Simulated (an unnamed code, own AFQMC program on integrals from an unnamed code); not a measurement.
# N₂H₂ (singlet): AFQMC on the coupled-cluster ladder at distance N1–N2 = 1.698 Å, cc-pVDZ, part 2 of 2

unnamed code, Gaussian basis, and an in-house AFQMC program on its integrals; all values are calculated; cc-pVDZ, frozen cores.

## Step 10: Phaseless AFQMC, CISD trial on RHF

It reads the integrals that the CCSD(T) run on this determinant wrote.

Command:

```console
$ afqmc ham --method phaseless --trial cisd --walkers 60 --populations 1 --least-time 40 --time-step 0.005 --steps-per-block 50 --equilibration-blocks 40 --max-blocks 300 --target-error 0.00084 --factor-cut 1e-05 --seed 2040 --release-times 0.24,0.51,0.99,1.62,2.4 --release-step 0.03 --release-every 4 --taylor-order 6
```

The log of the run:

```text
orbitals 36  electrons 6 6  factors 272 of 365
reference energy -109.83224505 Eh
CCSD correlation -0.41205481 Eh in 13 cycles, weight of the determinant in the CISD state 0.7998
energy of the start -110.244300 Eh
 block  time / (1/Eh)  mean weight  energy / Eh
     1     0.250  1.0003  -110.239181
     2     0.500  0.9988  -110.246152
     3     0.750  0.9973  -110.251451
     4     1.000  0.9958  -110.257684
     5     1.250  0.9995  -110.247942
     6     1.500  0.9986  -110.245526
     7     1.750  1.0018  -110.246156
     8     2.000  1.0022  -110.257854
     9     2.250  1.0008  -110.264540
    10     2.500  0.9987  -110.266649
    17     4.250  0.9981  -110.282671
    25     6.250  0.9998  -110.263640
    33     8.250  0.9983  -110.277684
    41    10.250  0.9995  -110.285980
    49    12.250  1.0005  -110.266444
    57    14.250  0.9989  -110.251242
    65    16.250  0.9981  -110.278558
    73    18.250  1.0004  -110.250816
    81    20.250  1.0010  -110.261032
    89    22.250  0.9996  -110.267253
    97    24.250  1.0007  -110.287299
   105    26.250  1.0010  -110.255060
   113    28.250  0.9998  -110.300265
   121    30.250  1.0017  -110.303849
   129    32.250  0.9995  -110.251783
   137    34.250  1.0010  -110.268901
   145    36.250  1.0007  -110.286203
   153    38.250  0.9993  -110.263764
   161    40.250  1.0015  -110.254528
   169    42.250  0.9980  -110.275857
   177    44.250  0.9987  -110.269033
   185    46.250  1.0033  -110.258647
   193    48.250  1.0011  -110.256480
   201    50.250  1.0008  -110.275365
   209    52.250  1.0012  -110.279291
   217    54.250  1.0005  -110.285722
   225    56.250  1.0035  -110.258991
   233    58.250  1.0004  -110.266109
   241    60.250  1.0021  -110.286827
   249    62.250  1.0012  -110.282683
   257    64.250  0.9990  -110.261785
   265    66.250  0.9993  -110.262443
   273    68.250  0.9968  -110.260341
   281    70.250  0.9985  -110.279892
   289    72.250  1.0015  -110.294372
   297    74.250  1.0046  -110.285701
   305    76.250  1.0031  -110.257279
   313    78.250  0.9993  -110.265541
   321    80.250  0.9992  -110.283610
   329    82.250  1.0031  -110.269960
   337    84.250  0.9953  -110.258666
blocks merged  error / Eh  count
     1  0.001113  300
     2  0.001390  150
     4  0.001708  75
     8  0.001733  37
    16  0.001858  18
    32  0.001776  9
released: time / (1/Eh)  energy / Eh  error  mean overlap
  0.24  -110.268142  0.001859  1.0012
  0.51  -110.271198  0.001899  0.9928
  0.99  -110.271978  0.001662  1.0009
  1.62  -110.270860  0.002150  1.0244
  2.40  -110.273955  0.002466  0.9817
energy -110.269329 +/- 0.001858 Eh
```

Hardware: 1 thread of AMD EPYC 9R45 (Zen 5), shared host.

Energy -3000.5813 ± 0.0506 eV. Caveats: constraint bias not in the error; error above the target; large difference.

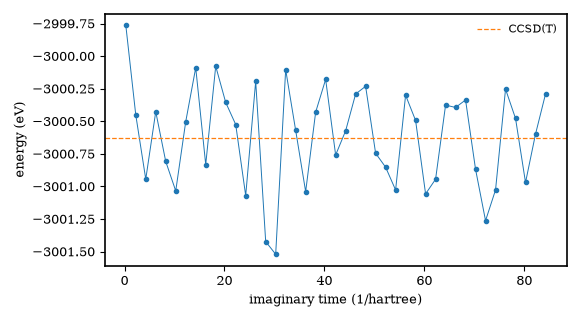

Block energies along the walk.

## Step 11: UHF

The input, in.yaml:

```yaml
crystal:
  periodic: [false, false, false]
  atoms:
    - {symbol: N, position_ang: [0.000000, -0.261049, 0.807870]}
    - {symbol: N, position_ang: [0.000000, 0.261049, -0.807870]}
    - {symbol: H, position_ang: [0.000000, 0.587872, 1.397098]}
    - {symbol: H, position_ang: [0.000000, -0.587872, -1.397098]}
basis:
  gaussian: {orbitals: cc-pVDZ}
magnetization: {spin_polarized: true, initial_magnetization: 0}
hamiltonian: {xc: hf}
output: {orbitals: {seedname: orbitals}}
```

Command:

```console
$ dft run in.yaml --threads 1 --pin off --events-out ev --progress --plain --max-ram 1382MiB
```

The log of the run:

```text
Functional definition: HF
  name "HF"
  cite "Fock, Z. Phys. 61, 126 (1930) doi:10.1007/BF01340294"
  parent pbe
  exchange = exact_x
  correlation = 0
365 factors; integrals over basis functions are off by at most 1.2e-3 eV
mean field evaluation 1: about -2988.1040 eV, gradient 9.5e0 eV
mean field evaluation 2: about -2988.1055 eV, gradient 9.5e0 eV
mean field evaluation 4: about -2988.6811 eV, gradient 7.3e-1 eV
mean field evaluation 8: about -2988.6876 eV, gradient 4.3e-3 eV
mean field evaluation 16: about -2991.2096 eV, gradient 3.5e0 eV
mean field evaluation 32: about -2990.5981 eV, gradient 5.4e0 eV
mean field evaluation 64: about -2991.0110 eV, gradient 1.2e0 eV
mean field -2991.43408998 eV, -109.9331751401 hartree, gradient 2.4e-5 eV, S^2 1.180228; 5 other end points of the search recorded, 0 dependent functions left out
reference -2991.43408998 eV, -109.9331751401 hartree; 8, 8 occupied and 30, 30 virtual orbitals, 365 factors
Total energy: -2991.43408998 eV, -109.9331751401 hartree
```

Wall time 0.21 s (1 thread of AMD EPYC 9R45 (Zen 5), shared host).

From the report: ⟨S²⟩ of the determinant 1.180 (pure singlet: 0.00). The determinant of HF (⟨S²⟩ 1.18) is far from a pure spin state, so its energy mixes those of several spin states; that is harmless only where they are near-degenerate.

## Step 12: CCSD(T) on UHF

Edit in.yaml of step 11 so:

```diff
@@ -10,3 +10,2 @@
 magnetization: {spin_polarized: true, initial_magnetization: 0}
-hamiltonian: {xc: hf}
-output: {orbitals: {seedname: orbitals}}
+correlation: {method: ccsd_t, electrons: outside_noble_gas, hamiltonian_folder: ham}
```

Launched as before.

The log of the run:

```text
Functional definition: HF
  name "HF"
  cite "Fock, Z. Phys. 61, 126 (1930) doi:10.1007/BF01340294"
  parent pbe
  exchange = exact_x
  correlation = 0
365 factors; integrals over basis functions are off by at most 1.2e-3 eV
mean field evaluation 1: about -2988.1040 eV, gradient 9.5e0 eV
mean field evaluation 2: about -2988.1055 eV, gradient 9.5e0 eV
mean field evaluation 4: about -2988.6811 eV, gradient 7.3e-1 eV
mean field evaluation 8: about -2988.6876 eV, gradient 4.3e-3 eV
mean field evaluation 16: about -2988.9397 eV, gradient 1.6e0 eV
mean field evaluation 32: about -2990.8995 eV, gradient 5.8e0 eV
mean field evaluation 64: about -2988.6854 eV, gradient 1.3e-3 eV
mean field evaluation 96: about -2988.7946 eV, gradient 1.2e-5 eV
mean field evaluation 128: about -2991.1897 eV, gradient 1.6e0 eV
mean field evaluation 160: about -2989.0907 eV, gradient 3.0e-3 eV
mean field evaluation 192: about -2983.6623 eV, gradient 8.8e0 eV
mean field evaluation 224: about -2989.0907 eV, gradient 7.2e-3 eV
mean field evaluation 256: about -2988.7929 eV, gradient 2.7e-1 eV
mean field evaluation 288: about -2988.6876 eV, gradient 9.8e-4 eV
mean field -2991.43408998 eV, -109.9331751401 hartree, gradient 4.6e-6 eV, S^2 1.180228; 12 other end points of the search recorded, 0 dependent functions left out
determinant -2991.43408998 eV, -109.9331751401 hartree, with singles and doubles -2999.89450186 eV, -110.2440895417 hartree
determinant -2989.09073134 eV, -109.8470582984 hartree, with singles and doubles -2997.87767254 eV, -110.1699724314 hartree
determinant -2988.79460125 eV, -109.8361757182 hartree, with singles and doubles -2997.96890032 eV, -110.1733249905 hartree
determinant -2988.68764227 eV, -109.8322450481 hartree, with singles and doubles -2999.89671933 eV, -110.2441710322 hartree
determinant -2991.43408998 eV, -109.9331751401 hartree, with singles and doubles -3000.00470422 eV, -110.2481394039 hartree
determinant -2988.68764227 eV, -109.8322450481 hartree, with singles and doubles -2999.90024025 eV, -110.2443004237 hartree
2 core orbitals not correlated: weight in the atoms' cores, before any rotation towards them, 1.000 or more for the frozen orbitals, at most 0.000 for the correlated occupied ones
reference -2991.43408998 eV, -109.9331751401 hartree; 6, 6 occupied and 30, 30 virtual orbitals, 365 factors
second order -7.06031321 eV of doubles, -0.00000000 eV of singles
cycle   1  -8.57061011 eV  change    4.1e-6 eV  update   3.9e-6
cycle   2  -8.57059910 eV  change    1.1e-5 eV  update   2.9e-6
cycle   3  -8.57059350 eV  change    5.6e-6 eV  update   1.3e-6
perturbative correction -0.37442098 eV, -0.0137597173 hartree
WARN: the results are in doubt because among natural orbitals full CI differs from the method by -0.100 eV
Total energy: -3000.37910447 eV, -110.2618983592 hartree
In doubt: among natural orbitals full CI differs from the method by -0.100 eV
```

Wall time 1.9 s (1 thread of AMD EPYC 9R45 (Zen 5), shared host).

From the report: ⟨S²⟩ of the determinant 1.180 (pure singlet: 0.00); correlation -8.9450 eV; T1 0.070; largest double amplitude 0.20. The determinant of CCSD(T) (⟨S²⟩ 1.18) is far from a pure spin state, so its energy mixes those of several spin states; high orders of coupled cluster remove much of that, low ones don't. Mind the lines of doubt at the end of the log.

This run also writes the integrals to the folder ham.

## Step 13: CCSDT(Q) on UHF

Edit in.yaml of step 12 so:

```diff
@@ -10,2 +10,2 @@
 magnetization: {spin_polarized: true, initial_magnetization: 0}
-correlation: {method: ccsd_t, electrons: outside_noble_gas, hamiltonian_folder: ham}
+correlation: {method: ccsdt_q, electrons: outside_noble_gas}
```

The command is unchanged.

The log of the run:

```text
Functional definition: HF
  name "HF"
  cite "Fock, Z. Phys. 61, 126 (1930) doi:10.1007/BF01340294"
  parent pbe
  exchange = exact_x
  correlation = 0
701 factors; integrals over basis functions are off by at most 1.2e-7 eV
mean field evaluation 1: about -2988.1040 eV, gradient 9.5e0 eV
mean field evaluation 2: about -2988.1055 eV, gradient 9.5e0 eV
mean field evaluation 4: about -2988.6811 eV, gradient 7.3e-1 eV
mean field evaluation 8: about -2988.6876 eV, gradient 4.3e-3 eV
mean field evaluation 16: about -2988.9397 eV, gradient 1.6e0 eV
mean field evaluation 32: about -2990.9191 eV, gradient 5.6e0 eV
mean field evaluation 64: about -2988.6835 eV, gradient 3.9e-1 eV
mean field evaluation 96: about -2988.7947 eV, gradient 1.5e-6 eV
mean field evaluation 128: about -2990.7856 eV, gradient 2.9e0 eV
mean field evaluation 160: about -2989.0908 eV, gradient 5.9e-3 eV
mean field evaluation 192: about -2983.6724 eV, gradient 8.8e0 eV
mean field evaluation 224: about -2989.0908 eV, gradient 1.9e-2 eV
mean field evaluation 256: about -2988.7781 eV, gradient 8.9e-1 eV
mean field evaluation 288: about -2988.6876 eV, gradient 3.9e-3 eV
mean field -2991.43411708 eV, -109.9331761358 hartree, gradient 4.5e-6 eV, S^2 1.180232; 12 other end points of the search recorded, 0 dependent functions left out
determinant -2991.43411708 eV, -109.9331761358 hartree, with singles and doubles -2999.89451088 eV, -110.2440898732 hartree
determinant -2989.09077795 eV, -109.8470600111 hartree, with singles and doubles -2997.87770786 eV, -110.1699737294 hartree
determinant -2988.79465177 eV, -109.8361775746 hartree, with singles and doubles -2997.96893603 eV, -110.1733263028 hartree
determinant -2988.68764632 eV, -109.8322451972 hartree, with singles and doubles -2999.89672393 eV, -110.2441712015 hartree
determinant -2991.43411708 eV, -109.9331761358 hartree, with singles and doubles -3000.00471133 eV, -110.2481396652 hartree
determinant -2988.68764632 eV, -109.8322451972 hartree, with singles and doubles -2999.90024582 eV, -110.2443006283 hartree
2 core orbitals not correlated: weight in the atoms' cores, before any rotation towards them, 1.000 or more for the frozen orbitals, at most 0.000 for the correlated occupied ones
reference -2991.43411708 eV, -109.9331761358 hartree; 6, 6 occupied and 30, 30 virtual orbitals, 701 factors
second order -7.06031597 eV of doubles, -0.00000000 eV of singles
cycle   1  -7.71113611 eV  change   -6.5e-1 eV  update   9.6e-2
cycle   2  -8.22514752 eV  change   -5.1e-1 eV  update   5.3e-2
cycle   3  -8.62133333 eV  change   -4.0e-1 eV  update   4.8e-2
cycle   4  -8.69882452 eV  change   -7.7e-2 eV  update   3.1e-2
cycle   5  -8.76033366 eV  change   -6.2e-2 eV  update   2.3e-2
cycle   6  -8.82317656 eV  change   -6.3e-2 eV  update   1.8e-2
cycle   7  -8.87335578 eV  change   -5.0e-2 eV  update   1.6e-2
cycle   8  -8.96595388 eV  change   -9.3e-2 eV  update   1.4e-2
cycle   9  -9.08139167 eV  change   -1.2e-1 eV  update   1.1e-2
cycle  10  -9.13348721 eV  change   -5.2e-2 eV  update   7.4e-3
cycle  11  -9.16925348 eV  change   -3.6e-2 eV  update   4.3e-3
cycle  12  -9.17658998 eV  change   -7.3e-3 eV  update   2.5e-3
cycle  13  -9.17649640 eV  change    9.4e-5 eV  update   1.4e-3
cycle  14  -9.17817510 eV  change   -1.7e-3 eV  update   8.3e-4
cycle  15  -9.17634370 eV  change    1.8e-3 eV  update   4.2e-4
cycle  16  -9.17696790 eV  change   -6.2e-4 eV  update   2.4e-4
cycle  17  -9.17654672 eV  change    4.2e-4 eV  update   1.4e-4
cycle  18  -9.17637000 eV  change    1.8e-4 eV  update   7.3e-5
cycle  19  -9.17626473 eV  change    1.1e-4 eV  update   3.9e-5
cycle  20  -9.17626591 eV  change   -1.2e-6 eV  update   2.2e-5
cycle  21  -9.17633201 eV  change   -6.6e-5 eV  update   1.5e-5
cycle  22  -9.17640875 eV  change   -7.7e-5 eV  update   9.1e-6
cycle  23  -9.17644928 eV  change   -4.1e-5 eV  update   5.1e-6
cycle  24  -9.17646660 eV  change   -1.7e-5 eV  update   3.0e-6
cycle  25  -9.17648073 eV  change   -1.4e-5 eV  update   2.0e-6
cycle  26  -9.17648091 eV  change   -1.8e-7 eV  update   9.9e-7
cycle  27  -9.17648254 eV  change   -1.6e-6 eV  update   5.2e-7
cycle  28  -9.17648071 eV  change    1.8e-6 eV  update   3.3e-7
cycle  29  -9.17648075 eV  change   -3.7e-8 eV  update   1.8e-7
perturbative correction -0.11746500 eV, -0.0043167591 hartree
Total energy: -3000.72806283 eV, -110.2747223424 hartree
```

It took 17 s on 1 thread of AMD EPYC 9R45 (Zen 5), shared host; peak memory 0.37 GiB.

From the report: ⟨S²⟩ of the determinant 1.180 (pure singlet: 0.00); correlation -9.2939 eV; T1 0.104; largest double amplitude 0.47. The determinant of CCSDT(Q) (⟨S²⟩ 1.18) is far from a pure spin state, so its energy mixes those of several spin states; high orders of coupled cluster remove much of that, low ones don't.

## Step 14: Phaseless AFQMC, CISD trial on UHF

It reads the integrals that the CCSD(T) run on this determinant wrote.

Command:

```console
$ afqmc ham --method phaseless --trial cisd --walkers 60 --populations 1 --least-time 40 --time-step 0.005 --steps-per-block 50 --equilibration-blocks 40 --max-blocks 300 --target-error 0.00084 --factor-cut 1e-05 --start spin_pure --seed 2040 --release-times 0.24,0.51,0.99,1.62,2.4 --release-step 0.03 --release-every 4 --taylor-order 6
```

The log of the run:

```text
orbitals 36  electrons 6 6  factors 272 of 365
reference energy -109.93317514 Eh
CCSD correlation -0.31496324 Eh in 17 cycles, weight of the determinant in the CISD state 0.7451
energy of the start -110.161956 Eh
 block  time / (1/Eh)  mean weight  energy / Eh
     1     0.250  1.0012  -110.212627
     2     0.500  0.9995  -110.237032
     3     0.750  0.9977  -110.252987
     4     1.000  0.9957  -110.261063
     5     1.250  0.9994  -110.255688
     6     1.500  0.9987  -110.242911
     7     1.750  1.0017  -110.250060
     8     2.000  1.0023  -110.262854
     9     2.250  1.0010  -110.276875
    10     2.500  0.9987  -110.264690
    17     4.250  0.9979  -110.284226
    25     6.250  1.0002  -110.289461
    33     8.250  0.9985  -110.283146
    41    10.250  0.9992  -110.270842
    49    12.250  1.0010  -110.280260
    57    14.250  0.9971  -110.258731
    65    16.250  0.9982  -110.263923
    73    18.250  1.0009  -110.266727
    81    20.250  1.0004  -110.267945
    89    22.250  1.0002  -110.277704
    97    24.250  1.0008  -110.292592
   105    26.250  1.0006  -110.264683
   113    28.250  0.9994  -110.282159
   121    30.250  1.0011  -110.287880
   129    32.250  0.9999  -110.268134
   137    34.250  1.0009  -110.281376
   145    36.250  1.0009  -110.287332
   153    38.250  0.9988  -110.278207
   161    40.250  1.0022  -110.260543
   169    42.250  0.9972  -110.263163
   177    44.250  0.9980  -110.280459
   185    46.250  1.0031  -110.275831
   193    48.250  1.0012  -110.261772
   201    50.250  1.0011  -110.276476
   209    52.250  1.0014  -110.279920
   217    54.250  0.9996  -110.278646
   225    56.250  1.0033  -110.270188
   233    58.250  1.0013  -110.284653
   241    60.250  1.0004  -110.289584
   249    62.250  1.0012  -110.295115
   257    64.250  0.9993  -110.292043
   265    66.250  0.9991  -110.271532
   273    68.250  0.9959  -110.278918
   281    70.250  0.9979  -110.260809
   289    72.250  1.0011  -110.266865
   297    74.250  1.0041  -110.267465
   305    76.250  1.0036  -110.292037
   313    78.250  0.9991  -110.268037
   321    80.250  0.9989  -110.286264
   329    82.250  1.0035  -110.264191
   337    84.250  0.9949  -110.265695
blocks merged  error / Eh  count
     1  0.000828  300
     2  0.001003  150
     4  0.001245  75
     8  0.001550  37
    16  0.001709  18
    32  0.001590  9
released: time / (1/Eh)  energy / Eh  error  mean overlap
  0.24  -110.271155  0.001639  1.0085
  0.51  -110.273403  0.001649  1.0002
  0.99  -110.272554  0.001791  1.0074
  1.62  -110.271597  0.001937  1.0294
  2.40  -110.278182  0.002764  0.9948
energy -110.273254 +/- 0.001709 Eh
```

Energy -3000.6881 ± 0.0465 eV. Caveats: constraint bias not in the error; error above the target; large difference.

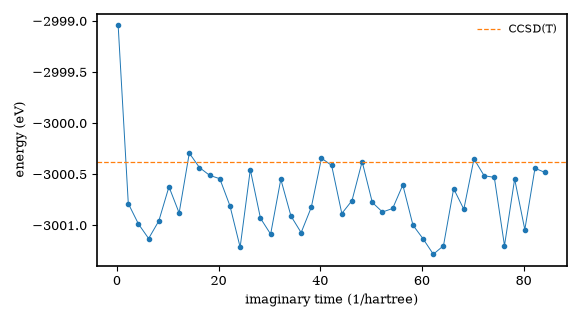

Block energies along the walk.

## Step 15: Phaseless AFQMC, single-determinant trial on UHF

It reads the integrals that the CCSD(T) run on this determinant wrote.

Command:

```console
$ afqmc ham --method phaseless --trial hf --walkers 120 --populations 1 --least-time 40 --time-step 0.005 --steps-per-block 20 --equilibration-blocks 160 --max-blocks 600 --target-error 0.00252 --factor-cut 1e-05 --start spin_pure --seed 6757 --taylor-order 6
```

The log of the run:

```text
orbitals 36  electrons 6 6  factors 272 of 365
reference energy -109.93317514 Eh
CCSD correlation -0.31496324 Eh in 17 cycles, weight of the determinant in the CISD state 0.7451
energy of the start -109.955445 Eh
 block  time / (1/Eh)  mean weight  energy / Eh
     1     0.100  1.0021  -110.046290
     2     0.200  1.0047  -110.103077
     3     0.300  1.0014  -110.151045
     4     0.400  1.0025  -110.195789
     5     0.500  1.0025  -110.202635
     6     0.600  1.0026  -110.221463
     7     0.700  1.0042  -110.238022
     8     0.800  1.0038  -110.243401
     9     0.900  1.0003  -110.260731
    10     1.000  1.0021  -110.278665
    20     2.000  0.9985  -110.280261
    39     3.900  1.0001  -110.302988
    58     5.800  0.9994  -110.212766
    77     7.700  1.0002  -110.258182
    96     9.600  1.0005  -110.289308
   115    11.500  1.0001  -110.248800
   134    13.400  0.9980  -110.269523
   153    15.300  0.9988  -110.272433
   172    17.200  0.9990  -110.282128
   191    19.100  1.0000  -110.329203
   210    21.000  0.9999  -110.287104
   229    22.900  0.9982  -110.259911
   248    24.800  1.0031  -110.234562
   267    26.700  0.9999  -110.255231
   286    28.600  1.0029  -110.386621
   305    30.500  0.9996  -110.311619
   324    32.400  1.0008  -110.272266
   343    34.300  1.0003  -110.245090
   362    36.200  0.9994  -110.243845
   381    38.100  1.0000  -110.270630
   400    40.000  0.9984  -110.282145
   419    41.900  0.9982  -110.270730
   438    43.800  0.9972  -110.263237
   457    45.700  0.9962  -110.310558
   476    47.600  0.9992  -110.250516
   495    49.500  1.0005  -110.287282
   514    51.400  0.9976  -110.300932
   533    53.300  0.9996  -110.265729
   552    55.200  1.0007  -110.266769
   571    57.100  1.0023  -110.303712
   590    59.000  1.0013  -110.285455
   609    60.900  0.9997  -110.257699
   628    62.800  1.0013  -110.263777
   647    64.700  0.9981  -110.296248
   666    66.600  0.9996  -110.342309
   685    68.500  1.0026  -110.287953
   704    70.400  1.0025  -110.302475
   723    72.300  1.0010  -110.262324
   742    74.200  1.0031  -110.291484
blocks merged  error / Eh  count
     1  0.001267  600
     2  0.001687  300
     4  0.002149  150
     8  0.002478  75
    16  0.002963  37
    32  0.003553  18
    64  0.002731  9
energy -110.282870 +/- 0.003553 Eh
```

Hardware: 1 thread of AMD EPYC 9R45 (Zen 5), shared host.

Energy -3000.9498 ± 0.0967 eV. Caveats: constraint bias not in the error; large difference.

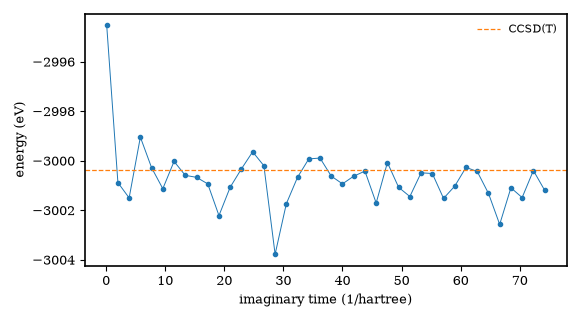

Block energies along the walk.

## Step 16: All levels side by side

On the RHF determinant, counted from CCSDT(Q) (a yardstick, not exact):

```csv
level,energy (eV),from CCSDT(Q) (meV),statistical error (meV)
HF,-2988.6876,+12057.9,
MP2,-3000.0640,+681.5,
CCSD,-2999.9002,+845.3,
CCSD(T),-3000.6265,+119.0,
CCSDT(Q),-3000.7455,0.0,
"Phaseless AFQMC, CISD trial, step 0.005, 60 walkers",-3000.5813,+164.2,50.6
```

On the UHF determinant, counted from CCSDT(Q) (a yardstick, not exact):

```csv
level,energy (eV),from CCSDT(Q) (meV),statistical error (meV)
HF,-2991.4341,+9294.0,
MP2,-2998.4944,+2233.7,
CCSD,-3000.0047,+723.4,
CCSD(T),-3000.3791,+349.0,
CCSDT(Q),-3000.7281,0.0,
"Phaseless AFQMC, CISD trial, step 0.005, 60 walkers",-3000.6881,+40.0,46.5
"Phaseless AFQMC, single-determinant trial, step 0.005, 120 walkers",-3000.9498,-221.7,96.7
```

The functionals' totals stand on their own zeros and serve differences with other points: PBE -3004.497 eV; r2SCAN -3006.291 eV; PBE0 -3004.281 eV; B3LYP -3007.847 eV; wB97M-V -3006.484 eV; B2PLYP -3004.776 eV.

## Step 17: What came out

What follows sums up all 2 parts.

| quantity | value |
| --- | --- |
| CCSD(T) on RHF from CCSDT(Q) | +119.0 meV |
| Phaseless AFQMC, CISD trial on RHF from CCSDT(Q) | +164.2 ± 50.6 meV |
| CCSD(T) on UHF from CCSDT(Q) | +349.0 meV |
| Phaseless AFQMC, CISD trial on UHF from CCSDT(Q) | +40.0 ± 46.5 meV |
| Phaseless AFQMC, single-determinant trial on UHF from CCSDT(Q) | -221.7 ± 96.7 meV |

What this shows: On RHF the phaseless walk with the CISD trial lies +164.2 meV from CCSDT(Q), 3 times its error bar. On UHF the phaseless walk with the CISD trial lies +40.0 meV from CCSDT(Q), within three error bars. Error bars are statistical and leave out the constraint, the time step and what remains of the start.
